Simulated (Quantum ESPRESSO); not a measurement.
Li3ClO: band-structure run (part 1 of 2)

Li3ClO (Pm-3m, 5 atoms in the cell), computed with Kohn-Sham DFT of a periodic cell, r2SCAN, SG15 PBE 1.2, no spin polarisation (Quantum ESPRESSO 7.5).

The structure derives from a Materials Project entry.

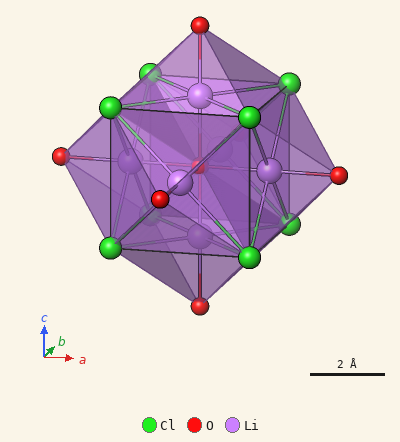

**Figure 1.** The structure (polyhedral view of the cell of the calculation, seen slightly off an axis; polyhedra are completed across the faces of the cell). An atom can appear more than once, as a periodic image.

## The input
```
&CONTROL
  calculation = 'scf'
  prefix = 'pwscf'
  outdir = './tmp'
  pseudo_dir = './pseudo'
  tprnfor = .true.
  tstress = .true.
  disk_io = 'low'
/
&SYSTEM
  ibrav = 0
  nat = 5
  ntyp = 3
  ecutwfc = 88
  nbnd = 18
  input_dft = 'r2scan'
  occupations = 'smearing'
  smearing = 'fd'
  degauss = 0.00367493
  nosym = .true.
/
&ELECTRONS
  conv_thr = 1d-08
  electron_maxstep = 120
  mixing_beta = 0.5
/
ATOMIC_SPECIES
Cl    35.4500 Cl_ONCV_PBE-1.2.upf
O     15.9990 O_ONCV_PBE-1.2.upf
Li     6.9400 Li_ONCV_PBE-1.2.upf
CELL_PARAMETERS angstrom
   3.9083370000    0.0000000000    0.0000000000
   0.0000000000    3.9083370000    0.0000000000
   0.0000000000    0.0000000000    3.9083370000
ATOMIC_POSITIONS crystal
Cl     0.0000000000    0.0000000000    0.0000000000
O      0.5000000000    0.5000000000    0.5000000000
Li     0.5000000000    0.5000000000    0.0000000000
Li     0.5000000000    0.0000000000    0.5000000000
Li     0.0000000000    0.5000000000    0.5000000000
K_POINTS automatic
5 5 5 0 0 0
```

## File bands.in
```
&CONTROL
  calculation = 'bands'
  prefix = 'pwscf'
  outdir = './tmp'
  pseudo_dir = './pseudo'
  disk_io = 'low'
  verbosity = 'high'
/
&SYSTEM
  ibrav = 0
  nat = 5
  ntyp = 3
  ecutwfc = 88
  nbnd = 18
  input_dft = 'r2scan'
  occupations = 'smearing'
  smearing = 'fd'
  degauss = 0.00367493
  nosym = .true.
/
&ELECTRONS
  conv_thr = 1d-08
  electron_maxstep = 120
  mixing_beta = 0.5
  diago_full_acc = .true.
  startingwfc = 'random'
/
ATOMIC_SPECIES
Cl    35.4500 Cl_ONCV_PBE-1.2.upf
O     15.9990 O_ONCV_PBE-1.2.upf
Li     6.9400 Li_ONCV_PBE-1.2.upf
CELL_PARAMETERS angstrom
   3.9083370000    0.0000000000    0.0000000000
   0.0000000000    3.9083370000    0.0000000000
   0.0000000000    0.0000000000    3.9083370000
ATOMIC_POSITIONS crystal
Cl     0.0000000000    0.0000000000    0.0000000000
O      0.5000000000    0.5000000000    0.5000000000
Li     0.5000000000    0.5000000000    0.0000000000
Li     0.5000000000    0.0000000000    0.5000000000
Li     0.0000000000    0.5000000000    0.5000000000
K_POINTS crystal
60
 0.0000000000  0.0000000000  0.0000000000 1
 0.0000000000  0.0714285714  0.0000000000 1
 0.0000000000  0.1428571429  0.0000000000 1
 0.0000000000  0.2142857143  0.0000000000 1
 0.0000000000  0.2857142857  0.0000000000 1
 0.0000000000  0.3571428571  0.0000000000 1
 0.0000000000  0.4285714286  0.0000000000 1
 0.0000000000  0.5000000000  0.0000000000 1
 0.0714285714  0.5000000000  0.0000000000 1
 0.1428571429  0.5000000000  0.0000000000 1
 0.2142857143  0.5000000000  0.0000000000 1
 0.2857142857  0.5000000000  0.0000000000 1
 0.3571428571  0.5000000000  0.0000000000 1
 0.4285714286  0.5000000000  0.0000000000 1
 0.5000000000  0.5000000000  0.0000000000 1
 0.4545454545  0.4545454545  0.0000000000 1
 0.4090909091  0.4090909091  0.0000000000 1
 0.3636363636  0.3636363636  0.0000000000 1
 0.3181818182  0.3181818182  0.0000000000 1
 0.2727272727  0.2727272727  0.0000000000 1
 0.2272727273  0.2272727273  0.0000000000 1
 0.1818181818  0.1818181818  0.0000000000 1
 0.1363636364  0.1363636364  0.0000000000 1
 0.0909090909  0.0909090909  0.0000000000 1
 0.0454545455  0.0454545455  0.0000000000 1
 0.0000000000  0.0000000000  0.0000000000 1
 0.0357142857  0.0357142857  0.0357142857 1
 0.0714285714  0.0714285714  0.0714285714 1
 0.1071428571  0.1071428571  0.1071428571 1
 0.1428571429  0.1428571429  0.1428571429 1
 0.1785714286  0.1785714286  0.1785714286 1
 0.2142857143  0.2142857143  0.2142857143 1
 0.2500000000  0.2500000000  0.2500000000 1
 0.2857142857  0.2857142857  0.2857142857 1
 0.3214285714  0.3214285714  0.3214285714 1
 0.3571428571  0.3571428571  0.3571428571 1
 0.3928571429  0.3928571429  0.3928571429 1
 0.4285714286  0.4285714286  0.4285714286 1
 0.4642857143  0.4642857143  0.4642857143 1
 0.5000000000  0.5000000000  0.5000000000 1
 0.4545454545  0.5000000000  0.4545454545 1
 0.4090909091  0.5000000000  0.4090909091 1
 0.3636363636  0.5000000000  0.3636363636 1
 0.3181818182  0.5000000000  0.3181818182 1
 0.2727272727  0.5000000000  0.2727272727 1
 0.2272727273  0.5000000000  0.2272727273 1
 0.1818181818  0.5000000000  0.1818181818 1
 0.1363636364  0.5000000000  0.1363636364 1
 0.0909090909  0.5000000000  0.0909090909 1
 0.0454545455  0.5000000000  0.0454545455 1
 0.0000000000  0.5000000000  0.0000000000 1
 0.5000000000  0.5000000000  0.0000000000 1
 0.5000000000  0.5000000000  0.0625000000 1
 0.5000000000  0.5000000000  0.1250000000 1
 0.5000000000  0.5000000000  0.1875000000 1
 0.5000000000  0.5000000000  0.2500000000 1
 0.5000000000  0.5000000000  0.3125000000 1
 0.5000000000  0.5000000000  0.3750000000 1
 0.5000000000  0.5000000000  0.4375000000 1
 0.5000000000  0.5000000000  0.5000000000 1
```

Launched with:
```bash
OMP_NUM_THREADS=1 mpirun -n 2 pw.x -nk 2 -in pw.in > pw.out
OMP_NUM_THREADS=1 mpirun -n 2 pw.x -nk 2 -in bands.in > bands.out
```

## Output
```
This program is part of the open-source Quantum ESPRESSO suite
     for quantum simulation of materials; please cite
         "P. Giannozzi et al., J. Phys.:Condens. Matter 21 395502 (2009);
         "P. Giannozzi et al., J. Phys.:Condens. Matter 29 465901 (2017);
         "P. Giannozzi et al., J. Chem. Phys. 152 154105 (2020);
          URL
     in publications or presentations arising from this work. More details at

     IMPORTANT: XC functional enforced from input :
     Exchange-correlation= R2SCAN
                           (   0   0   0   0   0 497 498)
     Any further DFT definition will be discarded
     Please, verify this is what you really want

     K-points division:     npool     =       2
     Subspace diagonalization in iterative solution of the eigenvalue problem:
     a serial algorithm will be used

     G-vector sticks info
     --------------------
     sticks:   dense  smooth     PW     G-vecs:    dense   smooth      PW
     Sum        1533    1533    437                45025    45025    6763

     Using Slab Decomposition

     bravais-lattice index     =            0
     lattice parameter (alat)  =       7.3857  a.u.
     unit-cell volume          =     402.8771 (a.u.)^3
     number of atoms/cell      =            5
     number of atomic types    =            3
     number of electrons       =        22.00
     number of Kohn-Sham states=           18
     kinetic-energy cutoff     =      88.0000  Ry
     charge density cutoff     =     352.0000  Ry
     scf convergence threshold =      1.0E-08
     mixing beta               =       0.5000
     number of iterations used =            8  plain     mixing
     Exchange-correlation= R2SCAN
                           (   0   0   0   0   0 497 498)

     celldm(1)=   7.385687  celldm(2)=   0.000000  celldm(3)=   0.000000
     celldm(4)=   0.000000  celldm(5)=   0.000000  celldm(6)=   0.000000

     crystal axes: (cart. coord. in units of alat)
               a(1) = (   1.000000   0.000000   0.000000 )
               a(2) = (   0.000000   1.000000   0.000000 )
               a(3) = (   0.000000   0.000000   1.000000 )

     reciprocal axes: (cart. coord. in units 2 pi/alat)
               b(1) = (  1.000000  0.000000  0.000000 )
               b(2) = (  0.000000  1.000000  0.000000 )
               b(3) = (  0.000000  0.000000  1.000000 )

     PseudoPot. # 1 for Cl read from file:
     Cl_ONCV_PBE-1.2.upf
     Pseudo is Norm-conserving, Zval =  7.0
     Generated using ONCVPSP code by D. R. Hamann
     Using radial grid of  602 points,  4 beta functions with:
                l(1) =   0
                l(2) =   0
                l(3) =   1
                l(4) =   1

     PseudoPot. # 2 for O  read from file:
     O_ONCV_PBE-1.2.upf
     Pseudo is Norm-conserving, Zval =  6.0
     Generated using ONCVPSP code by D. R. Hamann
     Using radial grid of  602 points,  4 beta functions with:
                l(1) =   0
                l(2) =   0
                l(3) =   1
                l(4) =   1

     PseudoPot. # 3 for Li read from file:
     Li_ONCV_PBE-1.2.upf
     Pseudo is Norm-conserving, Zval =  3.0
     Generated using ONCVPSP code by D. R. Hamann
     Using radial grid of  602 points,  4 beta functions with:
                l(1) =   0
                l(2) =   0
                l(3) =   1
                l(4) =   1

     atomic species   valence    mass     pseudopotential
     Cl                7.00    35.45000     Cl( 1.00)
     O                 6.00    15.99900     O ( 1.00)
     Li                3.00     6.94000     Li( 1.00)

     No symmetry found

   Cartesian axes

     site n.     atom                  positions (alat units)
         1        Cl     tau(   1) = (   0.0000000   0.0000000   0.0000000  )
         2        O      tau(   2) = (   0.5000000   0.5000000   0.5000000  )
         3        Li     tau(   3) = (   0.5000000   0.5000000   0.0000000  )
         4        Li     tau(   4) = (   0.5000000   0.0000000   0.5000000  )
         5        Li     tau(   5) = (   0.0000000   0.5000000   0.5000000  )

     number of k points=    63  Fermi-Dirac smearing, width (Ry)=  0.0037
                       cart. coord. in units 2pi/alat
        k(    1) = (   0.0000000   0.0000000   0.0000000), wk =   0.0160000
        k(    2) = (   0.0000000   0.0000000   0.2000000), wk =   0.0320000
        k(    3) = (   0.0000000   0.0000000   0.4000000), wk =   0.0320000
        k(    4) = (   0.0000000   0.2000000   0.0000000), wk =   0.0320000
        k(    5) = (   0.0000000   0.2000000   0.2000000), wk =   0.0320000
        k(    6) = (   0.0000000   0.2000000   0.4000000), wk =   0.0320000
        k(    7) = (   0.0000000   0.2000000  -0.4000000), wk =   0.0320000
        k(    8) = (   0.0000000   0.2000000  -0.2000000), wk =   0.0320000
        k(    9) = (   0.0000000   0.4000000   0.0000000), wk =   0.0320000
        k(   10) = (   0.0000000   0.4000000   0.2000000), wk =   0.0320000
        k(   11) = (   0.0000000   0.4000000   0.4000000), wk =   0.0320000
        k(   12) = (   0.0000000   0.4000000  -0.4000000), wk =   0.0320000
        k(   13) = (   0.0000000   0.4000000  -0.2000000), wk =   0.0320000
        k(   14) = (   0.2000000   0.0000000   0.0000000), wk =   0.0320000
        k(   15) = (   0.2000000   0.0000000   0.2000000), wk =   0.0320000
        k(   16) = (   0.2000000   0.0000000   0.4000000), wk =   0.0320000
        k(   17) = (   0.2000000   0.0000000  -0.4000000), wk =   0.0320000
        k(   18) = (   0.2000000   0.0000000  -0.2000000), wk =   0.0320000
        k(   19) = (   0.2000000   0.2000000   0.0000000), wk =   0.0320000
        k(   20) = (   0.2000000   0.2000000   0.2000000), wk =   0.0320000
        k(   21) = (   0.2000000   0.2000000   0.4000000), wk =   0.0320000
        k(   22) = (   0.2000000   0.2000000  -0.4000000), wk =   0.0320000
        k(   23) = (   0.2000000   0.2000000  -0.2000000), wk =   0.0320000
        k(   24) = (   0.2000000   0.4000000   0.0000000), wk =   0.0320000
        k(   25) = (   0.2000000   0.4000000   0.2000000), wk =   0.0320000
        k(   26) = (   0.2000000   0.4000000   0.4000000), wk =   0.0320000
        k(   27) = (   0.2000000   0.4000000  -0.4000000), wk =   0.0320000
        k(   28) = (   0.2000000   0.4000000  -0.2000000), wk =   0.0320000
        k(   29) = (   0.2000000  -0.4000000   0.0000000), wk =   0.0320000
        k(   30) = (   0.2000000  -0.4000000   0.2000000), wk =   0.0320000
        k(   31) = (   0.2000000  -0.4000000   0.4000000), wk =   0.0320000
        k(   32) = (   0.2000000  -0.4000000  -0.4000000), wk =   0.0320000
        k(   33) = (   0.2000000  -0.4000000  -0.2000000), wk =   0.0320000
        k(   34) = (   0.2000000  -0.2000000   0.0000000), wk =   0.0320000
        k(   35) = (   0.2000000  -0.2000000   0.2000000), wk =   0.0320000
        k(   36) = (   0.2000000  -0.2000000   0.4000000), wk =   0.0320000
        k(   37) = (   0.2000000  -0.2000000  -0.4000000), wk =   0.0320000
        k(   38) = (   0.2000000  -0.2000000  -0.2000000), wk =   0.0320000
        k(   39) = (   0.4000000   0.0000000   0.0000000), wk =   0.0320000
        k(   40) = (   0.4000000   0.0000000   0.2000000), wk =   0.0320000
        k(   41) = (   0.4000000   0.0000000   0.4000000), wk =   0.0320000
        k(   42) = (   0.4000000   0.0000000  -0.4000000), wk =   0.0320000
        k(   43) = (   0.4000000   0.0000000  -0.2000000), wk =   0.0320000
        k(   44) = (   0.4000000   0.2000000   0.0000000), wk =   0.0320000
        k(   45) = (   0.4000000   0.2000000   0.2000000), wk =   0.0320000
        k(   46) = (   0.4000000   0.2000000   0.4000000), wk =   0.0320000
        k(   47) = (   0.4000000   0.2000000  -0.4000000), wk =   0.0320000
        k(   48) = (   0.4000000   0.2000000  -0.2000000), wk =   0.0320000
        k(   49) = (   0.4000000   0.4000000   0.0000000), wk =   0.0320000
        k(   50) = (   0.4000000   0.4000000   0.2000000), wk =   0.0320000
        k(   51) = (   0.4000000   0.4000000   0.4000000), wk =   0.0320000
        k(   52) = (   0.4000000   0.4000000  -0.4000000), wk =   0.0320000
        k(   53) = (   0.4000000   0.4000000  -0.2000000), wk =   0.0320000
        k(   54) = (   0.4000000  -0.4000000   0.0000000), wk =   0.0320000
        k(   55) = (   0.4000000  -0.4000000   0.2000000), wk =   0.0320000
        k(   56) = (   0.4000000  -0.4000000   0.4000000), wk =   0.0320000
        k(   57) = (   0.4000000  -0.4000000  -0.4000000), wk =   0.0320000
        k(   58) = (   0.4000000  -0.4000000  -0.2000000), wk =   0.0320000
        k(   59) = (   0.4000000  -0.2000000   0.0000000), wk =   0.0320000
        k(   60) = (   0.4000000  -0.2000000   0.2000000), wk =   0.0320000
        k(   61) = (   0.4000000  -0.2000000   0.4000000), wk =   0.0320000
        k(   62) = (   0.4000000  -0.2000000  -0.4000000), wk =   0.0320000
        k(   63) = (   0.4000000  -0.2000000  -0.2000000), wk =   0.0320000

     Dense  grid:    45025 G-vectors     FFT dimensions: (  45,  45,  45)

     WARNING: libxc functional with ID  497 depends
      on external parameters: check the user_guide of
      QE if you need to modify them or to check their
      default values.

     WARNING: libxc functional with ID  498 depends
      on external parameters: check the user_guide of
      QE if you need to modify them or to check their
      default values.

     Initial potential from superposition of free atoms

     starting charge      21.6561, renormalised to      22.0000
     Starting wfcs are random

     Self-consistent Calculation

     iteration #  1     ecut=    88.00 Ry     beta= 0.50
     Davidson diagonalization with overlap
     ethr =  1.00E-02,  avg # of iterations =  8.7

     total energy              =    -105.24096621 Ry
     estimated scf accuracy    <      67.04712299 Ry

     iteration #  2     ecut=    88.00 Ry     beta= 0.50
     Davidson diagonalization with overlap
     ethr =  1.00E-02,  avg # of iterations =  1.7

     total energy              =    -105.49883223 Ry
     estimated scf accuracy    <      14.08251767 Ry

     iteration #  3     ecut=    88.00 Ry     beta= 0.50
     Davidson diagonalization with overlap
     ethr =  1.00E-02,  avg # of iterations =  1.1

     total energy              =    -105.53771868 Ry
     estimated scf accuracy    <       2.46363907 Ry

     iteration #  4     ecut=    88.00 Ry     beta= 0.50
     Davidson diagonalization with overlap
     ethr =  1.00E-02,  avg # of iterations =  1.0

     total energy              =    -105.57960545 Ry
     estimated scf accuracy    <       0.01563161 Ry

     iteration #  5     ecut=    88.00 Ry     beta= 0.50
     Davidson diagonalization with overlap
     ethr =  7.11E-05,  avg # of iterations =  4.0

     total energy              =    -105.58058826 Ry
     estimated scf accuracy    <       0.00109735 Ry

     iteration #  6     ecut=    88.00 Ry     beta= 0.50
     Davidson diagonalization with overlap
     ethr =  4.99E-06,  avg # of iterations =  4.7

     total energy              =    -105.58060597 Ry
     estimated scf accuracy    <       0.00102465 Ry

     iteration #  7     ecut=    88.00 Ry     beta= 0.50
     Davidson diagonalization with overlap
     ethr =  4.66E-06,  avg # of iterations =  1.0

     total energy              =    -105.58061278 Ry
     estimated scf accuracy    <       0.00027966 Ry

     iteration #  8     ecut=    88.00 Ry     beta= 0.50
     Davidson diagonalization with overlap
     ethr =  1.27E-06,  avg # of iterations =  1.0

     total energy              =    -105.58061598 Ry
     estimated scf accuracy    <       0.00001737 Ry

     iteration #  9     ecut=    88.00 Ry     beta= 0.50
     Davidson diagonalization with overlap
     ethr =  7.90E-08,  avg # of iterations =  2.0

     total energy              =    -105.58061691 Ry
     estimated scf accuracy    <       0.00000017 Ry

     iteration # 10     ecut=    88.00 Ry     beta= 0.50
     Davidson diagonalization with overlap
     ethr =  7.62E-10,  avg # of iterations =  3.8

     total energy              =    -105.58061704 Ry
     estimated scf accuracy    <       0.00000012 Ry

     iteration # 11     ecut=    88.00 Ry     beta= 0.50
     Davidson diagonalization with overlap
     ethr =  5.36E-10,  avg # of iterations =  3.0

     total energy              =    -105.58061714 Ry
     estimated scf accuracy    <       0.00000005 Ry

     iteration # 12     ecut=    88.00 Ry     beta= 0.50
     Davidson diagonalization with overlap
     ethr =  2.33E-10,  avg # of iterations =  2.0

     End of self-consistent calculation

          k = 0.0000 0.0000 0.0000 (  5575 PWs)   bands (ev):

   -41.9617 -41.8976 -41.8976 -13.5001 -12.5268  -0.4597  -0.4597  -0.4597
     2.1206   2.1206   2.1206   8.0405  10.3550  10.3550  15.3997  15.3997
    15.3997  15.6610

          k = 0.0000 0.0000 0.2000 (  5594 PWs)   bands (ev):

   -41.9561 -41.9026 -41.8975 -13.4548 -12.5785  -0.6520  -0.3032  -0.3032
     1.9247   1.9765   1.9765   8.6538  10.1784  11.2030  13.6807  13.6807
    15.1642  15.2923

          k = 0.0000 0.0000 0.4000 (  5606 PWs)   bands (ev):

   -41.9434 -41.9146 -41.8973 -13.3708 -12.6717  -0.9819   0.0185   0.0185
     1.6681   1.6681   1.7428   9.6177   9.9221  12.4958  12.6022  12.6022
    14.7255  14.7256

          k = 0.0000 0.2000 0.0000 (  5594 PWs)   bands (ev):

   -41.9561 -41.9026 -41.8975 -13.4548 -12.5785  -0.6520  -0.3032  -0.3032
     1.9247   1.9765   1.9765   8.6538  10.1784  11.2030  13.6807  13.6807
    15.1639  15.2923

          k = 0.0000 0.2000 0.2000 (  5611 PWs)   bands (ev):
```

The r2SCAN band structure behind this (5 atoms in its input) took 4.4 min of wall time on 2 MPI ranks of Intel Xeon Platinum 8488C (Sapphire Rapids). The host was shared, so the time is rough.
